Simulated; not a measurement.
# Run report: GaN, single-point calculation

- system: GaN (Fm-3m, 2 atoms in the cell)
- method: DFT PBEsol, scalar-relativistic, plane waves, PAW, no spin polarisation

The structure derives from an entry of the Crystallography Open Database. It belongs to a series of runs on one base structure; here: volume 9.403 Å³/atom.

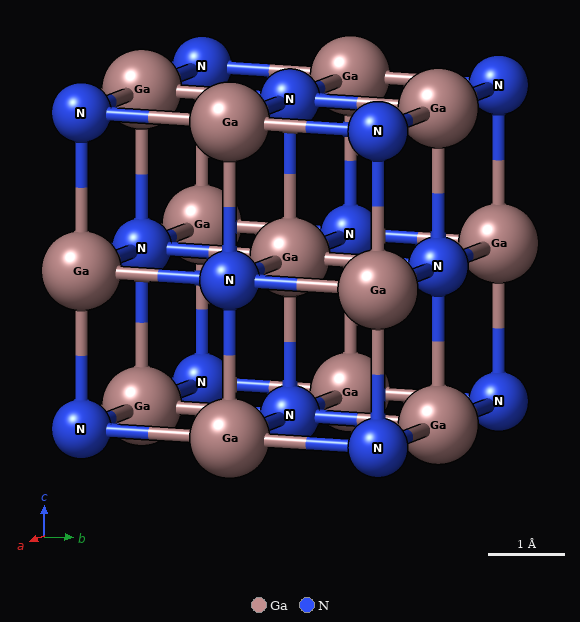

**Figure 1.** The structure as given in the input (ball-and-stick view of the cell 4 times as large as that of the calculation, set on its symmetry axes, seen slightly off an axis). Near neighbours in the crystal (not all of them lie inside the picture): Ga has 6 N at 2.11 Å; N has 6 Ga at 2.11 Å.

The input
```yaml
crystal:
  lattice:
    - [0.0, 2.1107046826, 2.1107046826]
    - [2.1107046826, 0.0, 2.1107046826]
    - [2.1107046826, 2.1107046826, 0.0]
  atoms:
    - { symbol: Ga, position: [0.5, 0.5, 0.5] }
    - { symbol: "N", position: [0.0, 0.0, 0.0] }
basis:
  ecutwfc: 420
  ecutrho_ratio: 4
kpoints:
  mp_grid: { grid: [14, 14, 14] }
hamiltonian:
  xc: pbesol
scf:
  occupations: { method: gaussian, width: 0.05 }
output:
  forces: true
  stress: true
  eigenvalues: true
```

Run on 8 threads of AMD EPYC (Zen 5), 64 GiB of memory available, shared host.

Command:
```bash
dft run input.yaml --threads 8 --pin off --max-ram 15360MiB --backend cpu --events-out ev --progress --plain --runs-dir out
```

Log
```
Engine: dft, x86_64-unknown-linux-gnu
Pseudopotentials: kind: paw
Pseudopotential: Ga, paw, valence charge 13, recommended cutoff 420 eV (normal), Ga.paw
Pseudopotential: N, paw, valence charge 5, recommended cutoff 420 eV (normal), N.paw
Functional definition: PBEsol
  exchange = pbesol_x
  correlation = pbesol_c
Crystal: 2 atoms, lattice volume = 18.807 Å³
Basis set: ecut = 420 eV, 339 PW (Γ), exchange–correlation on 40×40×40 points (8 copies of the dense FFT grid, shifted against one another)
Bands: 13, of which v1, the nominal top of the filled ones, is band 9 counted from 1 (8 counted from 0)
Symmetry: 48 space group operations
Space group: Fm-3m (ITA 225), of the structure as read, at distance tolerance 2.7e-5 Å
k-points: 104 of 2744
Non-local potential: Ga, projectors of the file, l = 0: 2, l = 1: 2, l = 2: 3, l = 3: 1
Non-local potential: N, projectors of the file, l = 0: 2, l = 1: 2, l = 2: 1
PAW form: soft (Blöchl's): semilocal exchange-correlation on the pseudo side does not see the compensation charge
PAW frozen core: Ga, regenerated for the run's functional, and the local potential with it (the file was generated under x = pbe(κ = 0.804, μ = 0.2195149727645171), c = pbe(β = 0.06672455060314922))
PAW frozen core: N, regenerated for the run's functional, and the local potential with it (the file was generated under x = pbe(κ = 0.804, μ = 0.2195149727645171), c = pbe(β = 0.06672455060314922))
PAW one-centre angular grid: Ga, 590 points (default); XC on 64 Gauss nodes
PAW one-centre angular grid: N, 110 points (default); XC on 64 Gauss nodes
Initial density: superposition of atomic densities (neutral atoms: chi_scale 0, normalization atom), corrected by the library's trained network
Initial wavefunctions: pseudopotential atomic-orbital guess
Functional: x = pbesol(κ = 0.804, μ = 0.12345679012345678), c = pbesol(β = 0.046)
SCF iter   1: F=—  HF=-4122.000651 eV  |F-HF|=—  |Δ(HF+E_count)|=         —  Δρ=1.34e-2  dr2=3.23e-2  ethr=1.77e-3  ⟨swp⟩=4.4  Hψ=7017  notcnv=0
preconditioner: auto → none  [insulator: Δε(μ)=0.383 eV  Ē_g=19.288 eV  σ=0.050 eV  W_gap=1.00  n_scr=8 (ndim 8)  ℏωp=36.3 eV  f_vac=0.000  D(μ)=0.00/eV (n_scr^D=0)  ε∞_Penn≈4.5]
SCF iter   2: F=—  HF=-4121.992141 eV  |F-HF|=—  |Δ(HF+E_count)|=   8.51e-3  Δρ=4.93e-3  dr2=4.98e-3  ethr=1.80e-4  ⟨swp⟩=2.0  Hψ=2580  notcnv=0
SCF iter   3: F=—  HF=-4121.990833 eV  |F-HF|=—  |Δ(HF+E_count)|=   1.31e-3  Δρ=1.12e-3  dr2=9.45e-5  ethr=2.77e-5  ⟨swp⟩=2.1  Hψ=2094  notcnv=0
SCF iter   4: F=—  HF=-4121.990745 eV  |F-HF|=—  |Δ(HF+E_count)|=   8.81e-5  Δρ=3.59e-4  dr2=8.81e-6  ethr=5.25e-7  ⟨swp⟩=2.1  Hψ=2149  notcnv=0
iter 5 did not close the SCF: its close was put off for the readings that it lacked (scf_convergence_deferred on its scf_iter line)
SCF iter   5: F=-4121.990742 eV  HF=-4121.990742 eV  |F-HF|=1.96e-8  |Δ(HF+E_count)|=   2.82e-6  Δρ=2.86e-5  dr2=8.95e-8  ethr=4.89e-8  ⟨swp⟩=2.0  Hψ=2225  notcnv=0
SCF iter   6: F=-4121.990742 eV  HF=-4121.990742 eV  |F-HF|=2.56e-10  |Δ(HF+E_count)|=   1.23e-8  Δρ=3.87e-6  dr2=1.02e-9  ethr=4.97e-10  ⟨swp⟩=2.7  Hψ=4770  notcnv=0
SCF 1 converged in 6 iterations: F = -4121.990742 eV  dr2 = 1.02e-9
  greatest PAW one-centre occupation: 0.997 electrons in one spin orbital (limit 2), on the Ga atom at site 0 (counted from 0), in its partial waves of l = 2
```

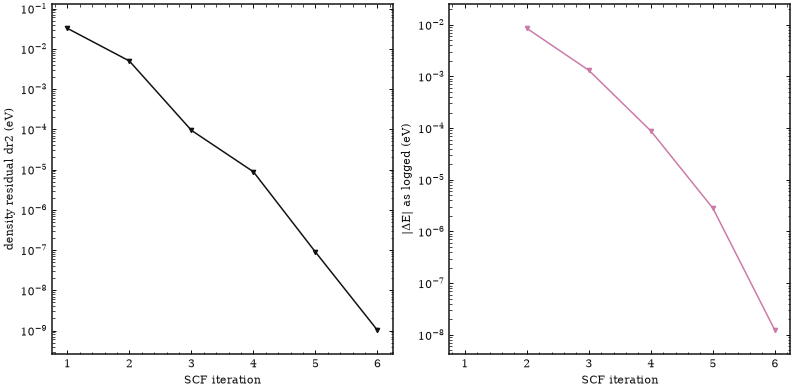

**Figure 2.** Convergence of the self-consistent field: density residual dr2 and size of the energy change against the SCF iteration. The residual falls at every step.

```
SCF converged after 6 iterations
Free energy (F): -4121.990742 eV
Harris-Foulkes:  -4121.990742 eV  (|F-HF|=2.56e-10)
Internal energy: -4121.990742 eV  (E = F + TS)
E sigma→0 (E₀):  -4121.990742 eV
Fermi energy:    13.393841 eV
--- Per-component energies (eV) ---
  E_band       = 46.375318
  E_kinetic    = 247.852945
  E_local      = -1663.940167  (includes V_loc(G=0)·N_el)
  E_nonlocal   = 478.178458
  E_hartree    = 780.805414
  E_xc         = -127.643030
  E_vxc        = -133.993293  (∫ρ·V_xc dr)
  E_paw        = -2079.494562  (= ΣΔE_a)
  E_vpaw       = -443.333973  (= ΣTr[D̂ρ^β])
  E_aug_tail   = -0.000123  (compensation charges beyond the density's cutoff)
  E_ewald      = -1758.640753
  E_core_change = 0.891077  (= ΣΔE_core)
  E_smearing   = -0.000000  (= −TS)
  E_closure    = 0.000000  (closes the sum)
  Σ components = -4121.990742   (vs F -4121.990742, Δ=0.00e0)
--- Forces (eV/Å), atoms counted from 1 ---
  atom   1  Ga     0.00000000     0.00000000     0.00000000
  atom   2  N     -0.00000000     0.00000000     0.00000000
  max |Σ_I F_I| component: 1.52e-29 eV/Å
--- Stress (GPa, compression-positive) ---
       -0.312897      -0.000000       0.000000
       -0.000000      -0.312897       0.000000
       -0.000000       0.000000      -0.312897
  P = ⅓ Tr σ = -0.3129 GPa (-3.129 kbar)
--- Band table (eV; the first three rows and the last of 104) ---
  k-point 0: bands = ["-4.2289", "-0.9134", "-0.9134", "-0.9134", "-0.8159", "-0.8159", "12.5928", "12.5928", "12.5928", "15.3791", "27.6318", "27.6318", "27.6318"]
  k-point 1: bands = ["-4.1282", "-0.9176", "-0.9074", "-0.9074", "-0.8235", "-0.8235", "11.9097", "12.6041", "12.6041", "15.9480", "26.0036", "27.2806", "27.2806"]
  k-point 2: bands = ["-3.8309", "-0.9292", "-0.9045", "-0.9045", "-0.8310", "-0.8310", "10.5628", "12.6384", "12.6384", "16.9262", "24.2747", "26.1921", "26.1921"]
  k-point 103: bands = ["-2.3359", "-0.9584", "-0.8811", "-0.8563", "-0.6270", "1.9433", "7.2632", "8.1413", "8.4814", "17.9070", "22.9066", "23.2746", "23.7819"]
```

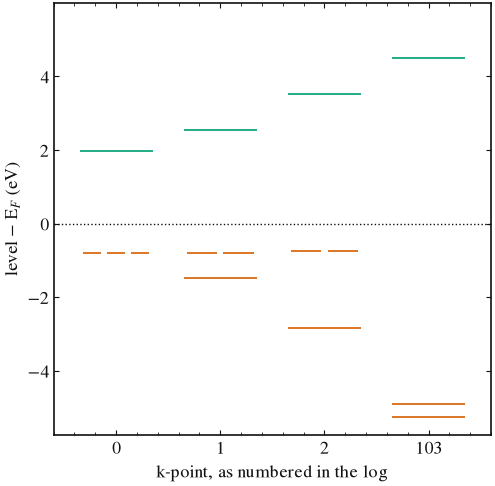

**Figure 3.** Kohn–Sham levels near the Fermi level (dotted) at the few k-points that the log prints; levels within 0.02 eV of each other stand side by side. Among these points the highest filled and lowest empty levels are 2.74 eV apart; the gap on the full mesh, 0.54 eV, has an edge at a point that isn't printed.

Summary

```tsv
quantity	value
outcome	converged
space group (tolerance 0.01 Å)	Fm-3m (225)
electrons treated	18
free energy	−4121.9907 eV
Fermi energy	13.394 eV
gap on the k-point mesh	0.54 eV
pressure	−0.31 GPa
largest force (length of the vector)	under 0.001 eV/Å
peak memory	0.38 GiB
```

The PBEsol single point behind this (2 atoms in its input) took 0.24 s (wall time) on 8 threads of AMD EPYC 9R45 (Zen 5). The machine was shared, and the program was a development build.
